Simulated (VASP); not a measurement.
# GaN: convergence with the smearing and precision settings

A convergence test on GaN: the smearing and precision settings. The atoms are off their equilibrium sites, so that forces can be compared too. The series runs use r2SCAN. The smearing tried: ISMEAR = 0, SIGMA = 0.01; ISMEAR = 0, SIGMA = 0.05; ISMEAR = 0, SIGMA = 0.1; ISMEAR = 0, SIGMA = 0.2; ISMEAR = 0, SIGMA = 0.5; ISMEAR = 2, SIGMA = 0.01; ISMEAR = 2, SIGMA = 0.05; ISMEAR = 2, SIGMA = 0.1; ISMEAR = 2, SIGMA = 0.2; ISMEAR = 2, SIGMA = 0.5; ISMEAR = -5. The precision settings tried: PREC = Low; PREC = Medium; PREC = Normal; PREC = Single; PREC = Accurate; LREAL = Auto; ADDGRID = .TRUE.; LASPH = .TRUE.. The atoms of the start are displaced at random from the sites of a P6_3mc cell.

Calculated with VASP 6.6.1; r2SCAN; plane waves and PAW (Ga_d, N).

The database entry behind the starting cell differs from later determinations by our own check (about 0.3 % short, ideal inner coordinate), so it need not match the best structure at ambient conditions.

### 1. The structure

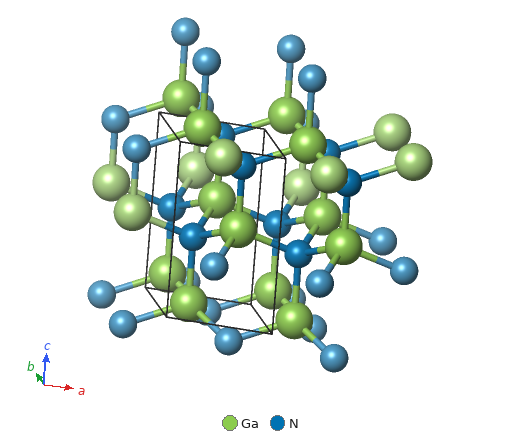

Start, viewed slightly off an axis; gallium green, nitrogen blue. 2×2×1 cells are drawn. Some periodic images of atoms are drawn too.

As a file:

```xyz
4
Lattice="3.1800 0.0000 0.0000 -1.5900 2.7540 0.0000 0.0000 0.0000 5.1660" Properties=species:S:1:pos:R:3 pbc="T T T"
Ga    0.0288    1.8481   -0.0054
Ga    1.6254    0.9264    2.6377
N    -0.0033    1.8613    1.9434
N     1.6146    0.8802    4.5162
```

### 2. Smearing: ISMEAR = 0, SIGMA = 0.01

With a gap, smearing should do nothing until its tail reaches across the gap. r2SCAN adds the kinetic-energy density, costs more than a GGA and is run with LASPH.

Input file INCAR:

```
SYSTEM = GaN
PREC = Accurate
ENCUT = 520
EDIFF = 1E-06
NELM = 100
ISMEAR = 0
SIGMA = 0.01
LREAL = .FALSE.
ALGO = Normal
METAGGA = R2SCAN
LASPH = .TRUE.
NBANDS = 24
LORBIT = 11
LWAVE = .FALSE.
LCHARG = .FALSE.
KPAR = 4
ISIF = 2
```

Input file POSCAR:

```
GaN
1.0
    3.1800000000      0.0000000000      0.0000000000
   -1.5900000000      2.7539607840      0.0000000000
    0.0000000000      0.0000000000      5.1660000000
Ga N
2 2
Direct
    0.3445990000      0.6710750000     -0.0010530000
    0.6793250000      0.3363910000      0.5105920000
    0.3369130000      0.6758760000      0.3761860000
    0.6675310000      0.3195970000      0.8742130000
```

Input file KPOINTS:

```
Automatic mesh
0
Gamma
8 8 5
0 0 0
```

The projector-augmented-wave data sets are Ga_d and N (PBE family, release 64).

The run is started by

```sh
> mpirun -np 4 vasp_std
```

The log of the run:

```text
[banner, memory and clock lines left out]
running    4 mpi-ranks, on    1 nodes
 distrk:  each k-point on    1 cores,    4 groups
 distr:  one band on    1 cores,    1 groups

 POSCAR found type information on POSCAR GaN
 POSCAR found :  2 types and       4 ions
|                                                                             |
|               ----> ADVICE to this user running VASP <----                  |
|                                                                             |
|     You enforced a specific xc type in the INCAR file but a different       |
|     [... a line on the potential file left out ...]
|     I HOPE YOU KNOW WHAT YOU ARE DOING!                                     |
|                                                                             |

 LDA part: xc-table for (None), standard interpolation
 POSCAR, INCAR and KPOINTS ok, starting setup
 FFT: planning ... GRIDC
 FFT: planning ... GRID_SOFT
 FFT: planning ... GRID
 WAVECAR not read
 entering main loop
       N       E                     dE             d eps       ncg     rms          rms(c)
DAV:   1     0.257785200592E+03    0.25779E+03   -0.18661E+04  8320   0.287E+03
DAV:   2    -0.197203718653E+02   -0.27751E+03   -0.26508E+03  8712   0.535E+02
DAV:   3    -0.525867060065E+02   -0.32866E+02   -0.32562E+02  9224   0.148E+02
DAV:   4    -0.535977678501E+02   -0.10111E+01   -0.10096E+01  9928   0.294E+01
DAV:   5    -0.536152516323E+02   -0.17484E-01   -0.17478E-01  9360   0.343E+00    0.102E+01
DAV:   6    -0.434991112539E+02    0.10116E+02   -0.90767E+00 13352   0.555E+01    0.311E+00
DAV:   7    -0.437210704739E+02   -0.22196E+00   -0.20755E+00  8960   0.110E+01    0.267E+00
DAV:   8    -0.437440034518E+02   -0.22933E-01   -0.11656E-01 10760   0.731E+00    0.726E-01
DAV:   9    -0.437408363046E+02    0.31671E-02   -0.46439E-02 12744   0.371E+00    0.162E-01
DAV:  10    -0.437411225681E+02   -0.28626E-03   -0.54115E-03 11960   0.859E-01    0.637E-02
DAV:  11    -0.437412639181E+02   -0.14135E-03   -0.39497E-04  8568   0.234E-01    0.215E-02
DAV:  12    -0.437412748677E+02   -0.10950E-04   -0.30692E-05  9704   0.117E-01    0.121E-02
DAV:  13    -0.437412736259E+02    0.12417E-05   -0.60297E-06  9184   0.700E-02    0.633E-03
DAV:  14    -0.437412728116E+02    0.81434E-06   -0.17640E-06  6112   0.261E-02
   1 F= -.43741273E+02 E0= -.43741273E+02  d E =-.194473E-42
```

Run time: 47 s. Hardware: 4 MPI ranks of Intel Xeon 6975P-C (Granite Rapids), shared host; peak memory 1.1 GiB.

Lines that name or quote the potential files are left out of all logs, and their timing lines are given in words.

OUTCAR, selected parts (step 2):

```text
ion  position               nearest neighbor table
   1  0.345  0.671  0.999-   4 1.90   3 1.95   4 1.97   4 1.97
   2  0.679  0.336  0.511-   4 1.88   3 1.94   3 1.95   3 2.00
   3  0.337  0.676  0.376-   2 1.94   2 1.95   1 1.95   2 2.00
   4  0.668  0.320  0.874-   2 1.88   1 1.90   1 1.97   1 1.97

  LATTYP: Found a hexagonal cell.
 ALAT       =     3.1800000000
 C/A-ratio  =     1.6245283019

 Subroutine GETGRP returns: Found  1 space group operations
 (whereof  1 operations were pure point group operations)

The static configuration has the point symmetry C_1 .

 Found    162 irreducible k-points:

   k-points           NKPTS =    162   k-points in BZ     NKDIM =    162   number of bands    NBANDS=     24

   dimension x,y,z NGX =    24 NGY =   24 NGZ =   40
   dimension x,y,z NGXF=    48 NGYF=   48 NGZF=   80

   ENCUT  =  520.0 eV  38.22 Ry    6.18 a.u.   5.91  5.91  9.61*2*pi/ulx,y,z

   NELECT =      36.0000    total number of electrons

 k-points in reciprocal lattice and weights: Automatic mesh
   0.00000000  0.00000000  0.00000000       0.003
   0.12500000  0.00000000  0.00000000       0.006
   0.00000000  0.12500000  0.00000000       0.006
  -0.12500000  0.12500000  0.00000000       0.006
   0.25000000  0.00000000  0.00000000       0.006
   0.00000000  0.25000000  0.00000000       0.006
  -0.25000000  0.25000000  0.00000000       0.006
   0.37500000 -0.00000000  0.00000000       0.006
   0.00000000  0.37500000  0.00000000       0.006
[...]
0.25000000  0.37500000  0.40000000       0.006
  -0.37500000 -0.37500000  0.40000000       0.006

 average (electrostatic) potential at core
       1 -68.2773       2 -68.0873       3 -64.6891       4 -64.9947

 E-fermi :   5.3542

 k-point     1 :       0.0000    0.0000    0.0000
  band No.  band energies     occupation
    ...
     14       3.9110      2.00000
     15       4.1484      2.00000
     16       5.0526      2.00000
     17       5.1960      2.00000
     18       5.2608      2.00000
     19       7.5235      0.00000
     20      10.0594      0.00000
     21      15.0876      0.00000
     22      15.7527      0.00000
     23      15.7919      0.00000
    ...

 k-point     2 :       0.1250    0.0000    0.0000
  band No.  band energies     occupation
    ...
     14       2.9777      2.00000
     15       3.7156      2.00000
     16       4.0589      2.00000
     17       4.8951      2.00000
     18       5.1035      2.00000
     19       8.5783      0.00000
     20      10.9286      0.00000
     21      14.4344      0.00000
     22      15.0001      0.00000
     23      16.1074      0.00000
    ...

 k-point     3 :       0.0000    0.1250    0.0000
  band No.  band energies     occupation
    ...
     14       2.8873      2.00000
     15       3.8022      2.00000
     16       4.0507      2.00000
     17       4.8797      2.00000
     18       5.1183      2.00000
     19       8.5605      0.00000
     20      10.9363      0.00000
     21      14.5945      0.00000
     22      14.9360      0.00000
     23      16.1230      0.00000
    ...

  Total       -0.4207673      0.8921491      1.7371223      0.2755147     -0.2821573     -0.2161783
  in kB      -14.9009255     31.5943008     61.5179297      9.7569942     -9.9922331     -7.6556738
  external PRESSURE =      26.0704350 kB  Pullay stress =       0.0000000 kB

  energy-cutoff  :      520.00
  volume of cell :       45.24
      direct lattice vectors                 reciprocal lattice vectors
     3.180000000  0.000000000  0.000000000     0.314465409  0.181556688  0.000000000
    -1.590000000  2.753960784  0.000000000     0.000000000  0.363113377  0.000000000
     0.000000000  0.000000000  5.166000000     0.000000000  0.000000000  0.193573364

 POSITION                                       TOTAL-FORCE (eV/Angst)
 -----------------------------------------------------------------------------------
      0.02882      1.84811      5.16056        -0.072338     -0.656165      0.537433
      1.62539      0.92641      2.63772        -0.405596      0.127689     -1.515916
     -0.00326      1.86134      1.94338         0.447551     -0.221816      0.233475
      1.61459      0.88016      4.51618         0.030384      0.750292      0.745007
 -----------------------------------------------------------------------------------
    total drift:                                0.002675     -0.004938      0.006554

  FREE ENERGIE OF THE ION-ELECTRON SYSTEM (eV)
  ---------------------------------------------------
  free  energy   TOTEN  =       -43.7412728116 eV

  energy  without entropy=      -43.7412728116  energy(sigma->0) =      -43.74127281

 total charge
# of ion       s       p       d       tot
------------------------------------------
    1        0.754   0.882  10.195  11.831
    2        0.761   0.901  10.203  11.864
    3        1.231   2.538   0.000   3.770
    4        1.232   2.570   0.000   3.803
--------------------------------------------------
tot          3.979   6.891  20.398  31.268

[... 3 further parts left out ...]
```

The gap is read on the k-mesh alone, so it is an upper bound where the band edges lie off the mesh. Spin-orbit coupling is off here; it would split degenerate levels. The PAW data sets were made with PBE, which is usual practice but a small mismatch for other functionals.

Numbers from this step:

```
SCF cycles                     : 14
electrons                      : 36
bands                          : 24
irreducible k-points           : 162
symmetry operations            : 1
free energy (TOTEN)            : -43.74 eV
Fermi energy                   : 5.354 eV
pressure                       : 2.607 GPa
metallic                       : no
valence top at k               : 0, 0, 0
conduction bottom at k         : 0, 0, 0
least direct gap at k          : 0, 0, 0
gap on the k-mesh              : 2.263 eV
least direct gap on the k-mesh : 2.263 eV
```

The series starts at -10.9353 eV an atom and 2.61 GPa, after 14 cycles in 47 s. The entropy term T·S comes to 0.00 meV an atom in size.

### 3. Smearing: ISMEAR = 0, SIGMA = 0.05

Changes to INCAR since step 2:

```diff
@@ -6,3 +6,3 @@
 ISMEAR = 0
-SIGMA = 0.01
+SIGMA = 0.05
 LREAL = .FALSE.
```

POSCAR is that of step 2.

KPOINTS is that of step 2.

The run is started by

```sh
> mpirun -np 4 vasp_std
```

The log of the run:

```text
[banner, memory and clock lines left out]
running    4 mpi-ranks, on    1 nodes
[...]
[... a notice as in an earlier step ...]

 LDA part: xc-table for (None), standard interpolation
 POSCAR, INCAR and KPOINTS ok, starting setup
[...]
entering main loop
       N       E                     dE             d eps       ncg     rms          rms(c)
DAV:   1     0.257784804121E+03    0.25778E+03   -0.18661E+04  8320   0.287E+03
DAV:   2    -0.197205129159E+02   -0.27751E+03   -0.26508E+03  8712   0.535E+02
[... 7 cycles as in an earlier step ...]
DAV:  10    -0.437411225682E+02   -0.28626E-03   -0.54115E-03 11960   0.859E-01    0.637E-02
[... 2 cycles as in an earlier step ...]
DAV:  13    -0.437412736259E+02    0.12418E-05   -0.60297E-06  9184   0.700E-02    0.633E-03
DAV:  14    -0.437412728116E+02    0.81426E-06   -0.17640E-06  6112   0.261E-02
   1 F= -.43741273E+02 E0= -.43741273E+02  d E =-.104255E-18
```

Run time: 47 s. Hardware: 4 MPI ranks; peak memory 1.1 GiB; 3 min of CPU time.

OUTCAR, selected parts (step 3):

```text
  Total       -0.4207673      0.8921491      1.7371223      0.2755147     -0.2821573     -0.2161783
  in kB      -14.9009258     31.5943012     61.5179301      9.7569944     -9.9922336     -7.6556739
  external PRESSURE =      26.0704352 kB  Pullay stress =       0.0000000 kB

[... 5 parts as in an earlier step ...]

[... 1 further part left out ...]
[key lines of the parts left out:]
E-fermi :   5.5539
```

Against the run before the energy at zero width stays within 0.01 meV an atom and the pressure within 0.01 GPa, after 14 cycles in 47 s. The entropy term T·S comes to 0.00 meV an atom in size.

### 4. Smearing: ISMEAR = 0, SIGMA = 0.1

Changes to INCAR since step 3:

```diff
@@ -6,3 +6,3 @@
 ISMEAR = 0
-SIGMA = 0.05
+SIGMA = 0.1
 LREAL = .FALSE.
```

POSCAR is that of step 3.

KPOINTS is that of step 3.

The run is started by

```sh
> mpirun -np 4 vasp_std
```

The log of the run:

```text
[... set-up lines as in an earlier step ...]
 entering main loop
       N       E                     dE             d eps       ncg     rms          rms(c)
DAV:   1     0.257783718715E+03    0.25778E+03   -0.18661E+04  8320   0.287E+03
DAV:   2    -0.197206969251E+02   -0.27750E+03   -0.26509E+03  8712   0.535E+02
DAV:   3    -0.525867060065E+02   -0.32866E+02   -0.32563E+02  9224   0.148E+02
[... 2 cycles as in an earlier step ...]
DAV:   6    -0.434991112542E+02    0.10116E+02   -0.90767E+00 13352   0.555E+01    0.311E+00
DAV:   7    -0.437210704738E+02   -0.22196E+00   -0.20755E+00  8960   0.110E+01    0.267E+00
[... 3 cycles as in an earlier step ...]
DAV:  11    -0.437412639185E+02   -0.14135E-03   -0.39497E-04  8568   0.234E-01    0.215E-02
DAV:  12    -0.437412748680E+02   -0.10950E-04   -0.30692E-05  9704   0.117E-01    0.121E-02
DAV:  13    -0.437412736263E+02    0.12417E-05   -0.60297E-06  9184   0.700E-02    0.633E-03
DAV:  14    -0.437412728120E+02    0.81434E-06   -0.17640E-06  6112   0.261E-02
   1 F= -.43741273E+02 E0= -.43741273E+02  d E =-.269084E-10
```

Wall time 47 s (4 MPI ranks); peak memory 1.1 GiB; 3.1 min of CPU time.

Parts of OUTCAR (step 4):

```text
  Total       -0.4207673      0.8921491      1.7371223      0.2755147     -0.2821573     -0.2161782
  in kB      -14.9009276     31.5943011     61.5179288      9.7569933     -9.9922330     -7.6556716
  external PRESSURE =      26.0704341 kB  Pullay stress =       0.0000000 kB

  FREE ENERGIE OF THE ION-ELECTRON SYSTEM (eV)
  ---------------------------------------------------
  free  energy   TOTEN  =       -43.7412728120 eV

  energy  without entropy=      -43.7412728119  energy(sigma->0) =      -43.74127281

[... 3 parts as in an earlier step ...]

[... 1 further part left out ...]
[key lines of the parts left out:]
E-fermi :   5.6570
```

Against the run before the energy at zero width stays within 0.01 meV an atom and the pressure within 0.01 GPa, after 14 cycles in 47 s. The entropy term T·S comes to 0.00 meV an atom in size.

### 5. Smearing: ISMEAR = 0, SIGMA = 0.2

Changes to INCAR since step 4:

```diff
@@ -6,3 +6,3 @@
 ISMEAR = 0
-SIGMA = 0.1
+SIGMA = 0.2
 LREAL = .FALSE.
```

POSCAR is that of step 4.

KPOINTS is that of step 4.

The run is started by

```sh
> mpirun -np 4 vasp_std
```

The log of the run:

```text
[... set-up lines as in an earlier step ...]
 entering main loop
       N       E                     dE             d eps       ncg     rms          rms(c)
DAV:   1     0.257778971700E+03    0.25778E+03   -0.18661E+04  8320   0.287E+03
DAV:   2    -0.197212110148E+02   -0.27750E+03   -0.26508E+03  8712   0.536E+02
DAV:   3    -0.525867060065E+02   -0.32865E+02   -0.32565E+02  9224   0.148E+02
[... 2 cycles as in an earlier step ...]
DAV:   6    -0.434991112540E+02    0.10116E+02   -0.90767E+00 13352   0.555E+01    0.311E+00
DAV:   7    -0.437210704741E+02   -0.22196E+00   -0.20755E+00  8960   0.110E+01    0.267E+00
DAV:   8    -0.437440034521E+02   -0.22933E-01   -0.11656E-01 10760   0.731E+00    0.726E-01
DAV:   9    -0.437408363047E+02    0.31671E-02   -0.46439E-02 12744   0.371E+00    0.162E-01
[... 1 cycle as in an earlier step ...]
DAV:  11    -0.437412639182E+02   -0.14135E-03   -0.39497E-04  8568   0.234E-01    0.215E-02
[... 1 cycle as in an earlier step ...]
DAV:  13    -0.437412736260E+02    0.12417E-05   -0.60297E-06  9184   0.700E-02    0.633E-03
DAV:  14    -0.437412728117E+02    0.81430E-06   -0.17640E-06  6112   0.261E-02
   1 F= -.43741273E+02 E0= -.43741273E+02  d E =-.105382E-10
```

Elapsed: 50 s, on 4 MPI ranks; peak memory 1 GiB.

Parts of OUTCAR (step 5):

```text
  Total       -0.4207673      0.8921491      1.7371223      0.2755146     -0.2821573     -0.2161783
  in kB      -14.9009262     31.5943017     61.5179300      9.7569932     -9.9922329     -7.6556733
  external PRESSURE =      26.0704352 kB  Pullay stress =       0.0000000 kB

  FREE ENERGIE OF THE ION-ELECTRON SYSTEM (eV)
  ---------------------------------------------------
  free  energy   TOTEN  =       -43.7412728117 eV

  energy  without entropy=      -43.7412728117  energy(sigma->0) =      -43.74127281

[... 3 parts as in an earlier step ...]

[... 1 further part left out ...]
[key lines of the parts left out:]
E-fermi :   6.0956
```

Against the run before the energy at zero width stays within 0.01 meV an atom and the pressure within 0.01 GPa, after 14 cycles in 50 s. The entropy term T·S comes to 0.00 meV an atom in size.

### 6. Smearing: ISMEAR = 0, SIGMA = 0.5

Changes to INCAR since step 5:

```diff
@@ -6,3 +6,3 @@
 ISMEAR = 0
-SIGMA = 0.2
+SIGMA = 0.5
 LREAL = .FALSE.
```

POSCAR is that of step 5.

KPOINTS is that of step 5.

The run is started by

```sh
> mpirun -np 4 vasp_std
```

The log of the run:

```text
[... set-up lines as in an earlier step ...]
 entering main loop
       N       E                     dE             d eps       ncg     rms          rms(c)
DAV:   1     0.257746484000E+03    0.25775E+03   -0.18661E+04  8320   0.287E+03
DAV:   2    -0.197234847324E+02   -0.27747E+03   -0.26506E+03  8712   0.536E+02
DAV:   3    -0.525867060115E+02   -0.32863E+02   -0.32567E+02  9224   0.148E+02
DAV:   4    -0.535977678537E+02   -0.10111E+01   -0.10096E+01  9928   0.294E+01
[...]
DAV:  12    -0.437412764608E+02   -0.10947E-04   -0.30696E-05  9704   0.117E-01    0.121E-02
DAV:  13    -0.437412752231E+02    0.12377E-05   -0.60339E-06  9184   0.701E-02    0.633E-03
DAV:  14    -0.437412744094E+02    0.81375E-06   -0.17655E-06  6120   0.261E-02
   1 F= -.43741274E+02 E0= -.43741263E+02  d E =-.222854E-04
```

The job ended after 49 s (4 MPI ranks; peak memory 1.1 GiB; 3.2 min of CPU time).

OUTCAR, selected parts (step 6):

```text
  Total       -0.4207189      0.8922055      1.7372114      0.2755201     -0.2821589     -0.2161777
  in kB      -14.8992144     31.5962980     61.5210826      9.7571880     -9.9922921     -7.6556516
  external PRESSURE =      26.0727221 kB  Pullay stress =       0.0000000 kB

 POSITION                                       TOTAL-FORCE (eV/Angst)
 -----------------------------------------------------------------------------------
      0.02882      1.84811      5.16056        -0.072338     -0.656165      0.537424
      1.62539      0.92641      2.63772        -0.405593      0.127688     -1.515897
     -0.00326      1.86134      1.94338         0.447548     -0.221815      0.233469
      1.61459      0.88016      4.51618         0.030383      0.750292      0.745004
 -----------------------------------------------------------------------------------
    total drift:                                0.002675     -0.004939      0.006555

  FREE ENERGIE OF THE ION-ELECTRON SYSTEM (eV)
  ---------------------------------------------------
  free  energy   TOTEN  =       -43.7412744094 eV

  energy  without entropy=      -43.7412521240  energy(sigma->0) =      -43.74126327

[... 2 parts as in an earlier step ...]

[... 1 further part left out ...]
[key lines of the parts left out:]
E-fermi :   6.4658
```

Against the run before the energy at zero width stays within 0.01 meV an atom and the pressure within 0.01 GPa, after 14 cycles in 49 s. The entropy term T·S comes to 0.01 meV an atom in size.

(Part 1 of 3 ends here.)

[Lines on the potential files, build, host, timing and source positions are cut from VASP's logs without a mark.]

[Logs are printed without paths, hosts, clocks, repeated set-up lines and the standing remarks that a program may print on its own settings, such as how far it seeks lower states.]

[Hosts, paths, dates, database ids (printed as entryN), source tags and the programs' standing remarks are cut or masked in the printed files.]

[A measured line is paired with the nearest computed mode of its activity, which favours agreement.]

[In band tables of VASP the shares of atoms and orbitals are scaled to a sum of 1 inside the atoms' spheres.]
